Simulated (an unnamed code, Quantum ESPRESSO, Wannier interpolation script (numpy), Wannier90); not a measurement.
# Fe4N: intrinsic Hall effects, part 2 of 4

Aim: the intrinsic anomalous Hall and Nernst conductivities of Fe4N, and how far they are converged.

Quantum ESPRESSO and Wannier90; PBE, plane waves, spinors with spin–orbit coupling; Wannier interpolation.

So far. Step 2 (Self-consistent run): The run ends ferromagnetic, in the typed pattern.

### Step 6. Wannier90

Level of this step: PBE plane-wave DFT on spinors with spin-orbit coupling, PseudoDojo norm-conserving fully relativistic potentials; Wannier functions (Wannier90).

Wannier90 first disentangles the subspace, then fixes the gauge.

Contents of w.win:

```
num_wann = 80
num_bands = 162
exclude_bands = 1-32
dis_win_max = 71.98
dis_froz_max = 22.11
dis_num_iter = 200
dis_conv_tol = 1e-7
dis_mix_ratio = 0.8
num_iter = 200
conv_tol = 1e-6
conv_window = 4
num_print_cycles = 50
guiding_centres = true
spinors = true
spn_formatted = true
write_u_matrices = true
begin projections
f=0.000000,0.500000,0.500000:s;p;d
f=0.500000,0.500000,0.000000:s;p;d
f=0.500000,0.000000,0.500000:s;p;d
f=0.000000,0.000000,0.000000:s;p;d
f=0.500000,0.500000,0.500000:s;p
end projections
begin unit_cell_cart
ang
 3.67367300 0.00000000 0.00000000
 0.00000000 3.67367300 0.00000000
 0.00000000 0.00000000 3.67367300
end unit_cell_cart
begin atoms_frac
Fe 0.00000000 0.50000000 0.50000000
Fe 0.50000000 0.50000000 0.00000000
Fe 0.50000000 0.00000000 0.50000000
Fe 0.00000000 0.00000000 0.00000000
N 0.50000000 0.50000000 0.50000000
end atoms_frac
mp_grid = 4 4 4
begin kpoints
 0.0000000000 0.0000000000 0.0000000000
 0.0000000000 0.0000000000 0.2500000000
 0.0000000000 0.0000000000 0.5000000000
 ... (the rest of the uniform mesh)
end kpoints
```

The run is started by

```
> OMP_NUM_THREADS=1 mpirun -n 16 wannier90.x w > wannier90.out
```

The log of the run:

```text
[excerpt: banners, tables of k-points and intermediate centres left out]
                                    SYSTEM
                                    ------
                              Lattice Vectors (Ang)
                    a_1     3.673673   0.000000   0.000000
                    a_2     0.000000   3.673673   0.000000
                    a_3     0.000000   0.000000   3.673673
                   Unit Cell Volume:      49.57943  (Ang^3)
                        Reciprocal-Space Vectors (Ang^-1)
                    b_1     1.710328   0.000000   0.000000
                    b_2     0.000000   1.710328   0.000000
                    b_3     0.000000   0.000000   1.710328
 *----------------------------------------------------------------------------*
 |   Site       Fractional Coordinate          Cartesian Coordinate (Ang)     |
 +----------------------------------------------------------------------------+
 | fe   1   0.00000   0.50000   0.50000   |    0.00000   1.83684   1.83684    |
 | fe   2   0.50000   0.50000   0.00000   |    1.83684   1.83684   0.00000    |
 | fe   3   0.50000   0.00000   0.50000   |    1.83684   0.00000   1.83684    |
 | fe   4   0.00000   0.00000   0.00000   |    0.00000   0.00000   0.00000    |
 | n    1   0.50000   0.50000   0.50000   |    1.83684   1.83684   1.83684    |
 *----------------------------------------------------------------------------*
                                ------------
                                K-POINT GRID
                                ------------
             Grid size =  4 x  4 x  4      Total points =   64
 *---------------------------------- MAIN ------------------------------------*
[... cut ...]
  WF centre and spread   48  (  1.849929, -0.001348,  1.783642 )     0.54057340
  WF centre and spread   49  (  1.836500, -0.022623,  1.883923 )     0.49013231
  WF centre and spread   50  (  1.836230, -0.025756,  1.804559 )     0.53525055
  WF centre and spread   51  (  1.836981,  0.315764,  1.808968 )     0.67630242
  WF centre and spread   52  (  1.839254,  0.379665,  1.869831 )     0.73046396
  WF centre and spread   53  (  1.866701, -0.085051,  1.833922 )     0.51857868
  WF centre and spread   54  (  1.843220, -0.078347,  1.840511 )     0.55529437
  WF centre and spread   55  (  0.551379, -0.056756,  0.161986 )     0.76754832
  WF centre and spread   56  (  0.060577,  0.587851, -0.030229 )     0.76076911
  WF centre and spread   57  (  0.101505, -0.040653, -0.590795 )     0.79676446
  WF centre and spread   58  (  0.012315,  0.021328,  0.607207 )     0.76648096
  WF centre and spread   59  ( -0.584736, -0.032633,  0.067577 )     0.75639815
  WF centre and spread   60  ( -0.610319,  0.037413, -0.002801 )     0.76985338
  WF centre and spread   61  (  0.008298,  0.598157,  0.015913 )     0.77319930
  WF centre and spread   62  (  0.009339, -0.602628,  0.000352 )     0.76243480
  WF centre and spread   63  ( -0.015313,  0.005674,  0.430352 )     0.69256620
  WF centre and spread   64  ( -0.005638, -0.011828, -0.593116 )     0.76005651
  WF centre and spread   65  ( -0.052788,  0.000070, -0.096081 )     0.52170561
  WF centre and spread   66  ( -0.004900,  0.000038,  0.010125 )     0.52777187
  WF centre and spread   67  (  0.000821,  0.023743, -0.021672 )     0.47269960
  WF centre and spread   68  ( -0.000146, -0.004972,  0.020514 )     0.52909785
  WF centre and spread   69  ( -0.015143, -0.535213,  0.026844 )     0.73581582
  WF centre and spread   70  (  0.583865, -0.019366, -0.010795 )     0.75724607
  WF centre and spread   71  (  0.004354,  0.039557,  0.000881 )     0.47604699
  WF centre and spread   72  ( -0.045700, -0.008286, -0.000735 )     0.53629775
  WF centre and spread   73  (  1.770708,  1.837928,  1.859869 )     0.46444693
  WF centre and spread   74  (  1.886205,  1.653700,  1.801310 )     0.41497886
  WF centre and spread   75  (  1.836809,  1.836824,  1.813714 )     0.47170169
  WF centre and spread   76  (  1.836925,  1.836511,  1.874295 )     0.44833177
  WF centre and spread   77  (  1.903968,  1.836846,  1.836966 )     0.46741545
  WF centre and spread   78  (  1.784461,  1.836232,  1.836728 )     0.44687791
  WF centre and spread   79  (  1.836846,  1.835523,  1.836862 )     0.47219318
  WF centre and spread   80  (  1.839037,  2.022237,  1.835228 )     0.41736664
  Sum of centres and spreads ( 80.814105, 80.815913, 80.814674 )    53.32842878
         Spreads (Ang^2)       Omega I      =    41.092128343
        ================       Omega D      =     0.001435793
                               Omega OD     =    12.234864642
    Final Spread (Ang^2)       Omega Total  =    53.328428777
 Writing checkpoint file w.chk... done
 *---------------------------------------------------------------------------*
 |                               PLOTTING                                    |
 *---------------------------------------------------------------------------*
 *===========================================================================*
 *===========================================================================*
 All done: wannier90 exiting
```

Numbers from this step:

| Quantity | Value |
| --- | --- |
| gauge-invariant spread | 41.09 Å² |
| diagonal spread | 0.001436 Å² |
| off-diagonal spread | 12.23 Å² |
| total spread | 53.33 Å² |

### Step 7. Check of the interpolation

Before any sum the model is held against the path.

Contents of w.win:

```
(the same file with)
geninterp = true
```

The run is started by

```
> OMP_NUM_THREADS=1 postw90.x w > geninterp.out
```

The log of the run:

```text
[excerpt: banners, tables of k-points and intermediate centres left out]
                                    SYSTEM
                                    ------
                              Lattice Vectors (Ang)
                    a_1     3.673673   0.000000   0.000000
                    a_2     0.000000   3.673673   0.000000
                    a_3     0.000000   0.000000   3.673673
                   Unit Cell Volume:      49.57943  (Ang^3)
                        Reciprocal-Space Vectors (Ang^-1)
                    b_1     1.710328   0.000000   0.000000
                    b_2     0.000000   1.710328   0.000000
                    b_3     0.000000   0.000000   1.710328
 *----------------------------------------------------------------------------*
 |   Site       Fractional Coordinate          Cartesian Coordinate (Ang)     |
 +----------------------------------------------------------------------------+
 | fe   1   0.00000   0.50000   0.50000   |    0.00000   1.83684   1.83684    |
 | fe   2   0.50000   0.50000   0.00000   |    1.83684   1.83684   0.00000    |
 | fe   3   0.50000   0.00000   0.50000   |    1.83684   0.00000   1.83684    |
 | fe   4   0.00000   0.00000   0.00000   |    0.00000   0.00000   0.00000    |
 | n    1   0.50000   0.50000   0.50000   |    1.83684   1.83684   1.83684    |
 *----------------------------------------------------------------------------*
 *-------------------------------- POSTW90 -----------------------------------*
 |  Number of Wannier Functions               :                80             |
 |  Number of electrons per state             :                 1             |
 |  Scissor shift applied to conduction bands :             0.000             |
 |  Number of valence bands                   :       not defined             |
[... cut ...]
 |  Global interpolation k-points defined     :                 F             |
 *----------------------------------------------------------------------------*
 *----------------------------------------------------------------------------*
 *------------------------Generic Band Interpolation--------------------------*
 |  Compute Properties at given k-points      :                 T             |
 |  Calculate band gradients                  :                 F             |
 |  Write data into a single file             :                 T             |
 *----------------------------------------------------------------------------*
 *---------------------------------- K-MESH ----------------------------------*
 +----------------------------------------------------------------------------+
 |                    Distance to Nearest-Neighbour Shells                    |
 |                    ------------------------------------                    |
 |          Shell             Distance (Ang^-1)          Multiplicity         |
 |          -----             -----------------          ------------         |
 +----------------------------------------------------------------------------+
 | The b-vectors are chosen automatically                                     |
 | The following shells are used:                       1                     |
 +----------------------------------------------------------------------------+
 |                        Shell   # Nearest-Neighbours                        |
 |                        -----   --------------------                        |
 |                          1               6                                 |
 +----------------------------------------------------------------------------+
 | Completeness relation is fully satisfied [Eq. (B1), PRB 56, 12847 (1997)]  |
 +----------------------------------------------------------------------------+
 |                  b_k Vectors (Ang^-1) and Weights (Ang^2)                  |
 |                  ----------------------------------------                  |
 |            No.         b_k(x)      b_k(y)      b_k(z)        w_b           |
 |            ---        --------------------------------     --------        |
 +----------------------------------------------------------------------------+
 |                           b_k Directions (Ang^-1)                          |
 |                           -----------------------                          |
 |            No.           x           y           z                         |
 |            ---        --------------------------------                     |
 +----------------------------------------------------------------------------+
 Reading restart information from file w.chk :
 written on   at 22:52:08 ... done
 *---------------------------------------------------------------------------*
 |                      Generic Band Interpolation routines                  |
 *---------------------------------------------------------------------------*
 |                                All done.                                  |
 *---------------------------------------------------------------------------*
 *===========================================================================*
 *===========================================================================*
 All done: postw90 exiting
[key lines of the parts left out:]
|  Fermi energy (eV)                         :             0.000             |
```

Wannier model against the run's bands. Electronic bands along the path, in eV, zero at the Fermi level; # counts the bands kept:

```csv
point,#30,#31,#32,#33,#34,#35,#36,#37
Γ,-0.64,-0.56,-0.54,-0.51,0.17,0.17,1.79,1.81
X,-0.67,-0.64,-0.22,0.10,0.12,0.12,0.42,0.42
M,-0.66,-0.63,-0.03,0.05,0.18,0.39,0.60,0.72
Γ,-0.64,-0.56,-0.54,-0.51,0.17,0.17,1.79,1.81
R,-0.73,-0.73,-0.62,-0.61,-0.58,-0.25,-0.24,1.50
X,-0.67,-0.64,-0.22,0.10,0.12,0.12,0.42,0.42
```

The same for DFT:

```csv
point,#30,#31,#32,#33,#34,#35,#36,#37
Γ,-0.64,-0.56,-0.54,-0.51,0.17,0.17,1.79,1.81
X,-0.67,-0.64,-0.22,0.10,0.12,0.12,0.42,0.42
M,-0.66,-0.63,-0.03,0.05,0.18,0.39,0.60,0.72
Γ,-0.64,-0.56,-0.54,-0.51,0.17,0.17,1.79,1.81
R,-0.73,-0.73,-0.62,-0.61,-0.58,-0.25,-0.24,1.50
X,-0.67,-0.64,-0.22,0.10,0.12,0.12,0.42,0.42
```

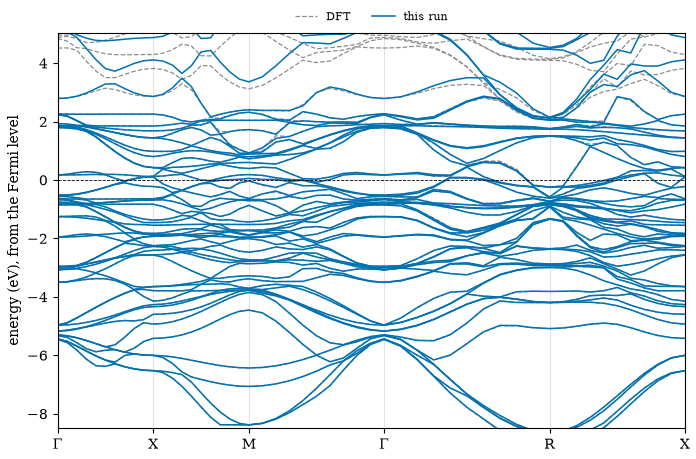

Electronic bands along the path; dashed: DFT.

Read from the output:

```yaml
miss_along_the_path_near_the_fermi_energy_r_m_s: 0.0071 eV
miss_along_the_path_near_the_fermi_energy_largest: 0.0891 eV
```

### Step 8. Hall conductivity by postw90

postw90 sums the same curvature point by point at zero temperature, here on a coarse mesh as a check of size and sign.

Contents of w.win:

```
(the same file with)
berry = true
berry_task = ahc
berry_kmesh = 20 20 20
berry_curv_adpt_kmesh = 3
berry_curv_adpt_kmesh_thresh = 50
fermi_energy_min = 18.1060
fermi_energy_max = 20.1060
fermi_energy_step = 0.1
```

The run is started by

```
> OMP_NUM_THREADS=1 mpirun -n 16 postw90.x w > ahc.out
```

The log of the run:

```text
[excerpt: banners, tables of k-points and intermediate centres left out]
                                    SYSTEM
                                    ------
                              Lattice Vectors (Ang)
                    a_1     3.673673   0.000000   0.000000
                    a_2     0.000000   3.673673   0.000000
                    a_3     0.000000   0.000000   3.673673
                   Unit Cell Volume:      49.57943  (Ang^3)
                        Reciprocal-Space Vectors (Ang^-1)
                    b_1     1.710328   0.000000   0.000000
                    b_2     0.000000   1.710328   0.000000
                    b_3     0.000000   0.000000   1.710328
 *----------------------------------------------------------------------------*
 |   Site       Fractional Coordinate          Cartesian Coordinate (Ang)     |
 +----------------------------------------------------------------------------+
 | fe   1   0.00000   0.50000   0.50000   |    0.00000   1.83684   1.83684    |
 | fe   2   0.50000   0.50000   0.00000   |    1.83684   1.83684   0.00000    |
 | fe   3   0.50000   0.00000   0.50000   |    1.83684   0.00000   1.83684    |
 | fe   4   0.00000   0.00000   0.00000   |    0.00000   0.00000   0.00000    |
 | n    1   0.50000   0.50000   0.50000   |    1.83684   1.83684   1.83684    |
 *----------------------------------------------------------------------------*
 *-------------------------------- POSTW90 -----------------------------------*
 |  Number of Wannier Functions               :                80             |
 |  Number of electrons per state             :                 1             |
 |  Scissor shift applied to conduction bands :             0.000             |
 |  Number of valence bands                   :       not defined             |
[... cut ...]
 ==========   -16.7748     8.1227 -1382.4055
 Fermi energy (ev):   19.1060
  Points triggering refinement:  100( 1.25%)
 AHC (S/cm)       x          y          z
 ==========    30.5794    28.7576  -979.8199
 Fermi energy (ev):   19.2060
  Points triggering refinement:  120( 1.50%)
 AHC (S/cm)       x          y          z
 ==========    -6.2065    -9.6368 -1117.8497
 Fermi energy (ev):   19.3060
  Points triggering refinement:  142( 1.77%)
 AHC (S/cm)       x          y          z
 ==========    10.3259   -14.5418  -490.7785
 Fermi energy (ev):   19.4060
  Points triggering refinement:   51( 0.64%)
 AHC (S/cm)       x          y          z
 ==========     4.5865    -6.0154  -572.0825
 Fermi energy (ev):   19.5060
  Points triggering refinement:   64( 0.80%)
 AHC (S/cm)       x          y          z
 ==========    -0.0663    13.7024  -352.0703
 Fermi energy (ev):   19.6060
  Points triggering refinement:  125( 1.56%)
 AHC (S/cm)       x          y          z
 ==========     3.6027    25.0399  -582.0227
 Fermi energy (ev):   19.7060
  Points triggering refinement:   88( 1.10%)
 AHC (S/cm)       x          y          z
 ==========   -99.2964     1.9667  -694.6803
 Fermi energy (ev):   19.8060
  Points triggering refinement:   40( 0.50%)
 AHC (S/cm)       x          y          z
 ==========    -0.6896    -4.2291  -364.5790
 Fermi energy (ev):   19.9060
  Points triggering refinement:   69( 0.86%)
 AHC (S/cm)       x          y          z
 ==========    -6.8543    -5.0462  -502.0799
 Fermi energy (ev):   20.0060
  Points triggering refinement:   85( 1.06%)
 AHC (S/cm)       x          y          z
 ==========   -11.5848     3.3866  -623.4063
 Fermi energy (ev):   20.1060
  Points triggering refinement:   93( 1.16%)
 AHC (S/cm)       x          y          z
 ==========     2.3892     5.9070  -250.8642
 *===========================================================================*
 *===========================================================================*
 All done: postw90 exiting
```

T = 0 K, mesh [20, 20, 20]. The anomalous Hall conductivity by shift of the Fermi energy, zero at the Fermi energy typed for the model:

```
shift of the Fermi energy (eV)  yz (S/cm)  zx (S/cm)  xy (S/cm)
                        -1.000        7.1       10.7       -271
                        -0.900         83       63.7       -356
                        -0.800       23.4       40.7       -375
                        -0.700      -26.3      -77.9       -859
                        -0.600       -2.6       -4.2       -662
                        -0.500        0.6       -3.7       -326
                        -0.400          2        5.4       -350
                        -0.300       -2.3       -8.6       -134
                        -0.200        8.8        6.6       -767
                        -0.100      -16.8        8.1      -1382
                         0.000       30.6       28.8       -980
                         0.100       -6.2       -9.6      -1118
                         0.200       10.3      -14.5       -491
                         0.300        4.6         -6       -572
                         0.400       -0.1       13.7       -352
                         0.500        3.6         25       -582
                         0.600      -99.3          2       -695
                         0.700       -0.7       -4.2       -365
                         0.800       -6.9         -5       -502
                         0.900      -11.6        3.4       -623
                         1.000        2.4        5.9       -251
```

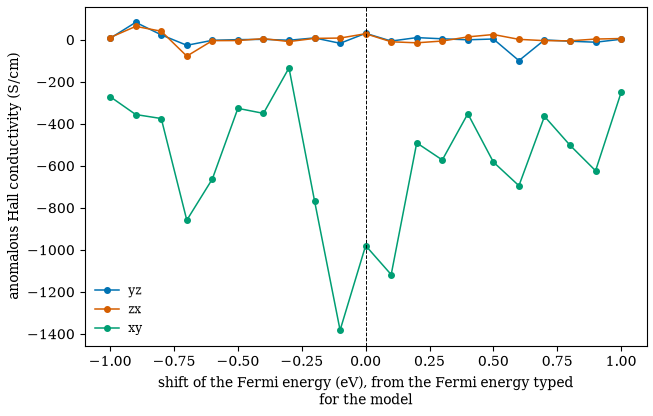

Anomalous Hall conductivity, plotted against shift of the Fermi energy.

The scan is centred on the Fermi energy typed for the model. At zero temperature and on this coarse mesh it is a rough check: at zero shift it gives (31, 29, -980) S/cm, and the dense sum at 300 K, made further on, gives (0, 0, -1264).

(Continued in part 3 of 4.)

[Logs and program files are shortened in this print: banners, set-up blocks, solver, clock and traceback lines can be left out without a mark of their own.]

[Logs are printed without paths, hosts, clocks, repeated set-up lines and the standing remarks that a program may print on its own settings, such as how far it seeks lower states.]

[Hosts, paths, dates, database ids (printed as entryN), source tags and the programs' standing remarks are cut or masked in the printed files.]

[Where a cell is said to come from a database of computed structures, the database is the Materials Project.]

[Lattice constants of own cells that a recipe calls measured were typed without a cited source.]

[This study's Quantum ESPRESSO runs used version 7.5.]
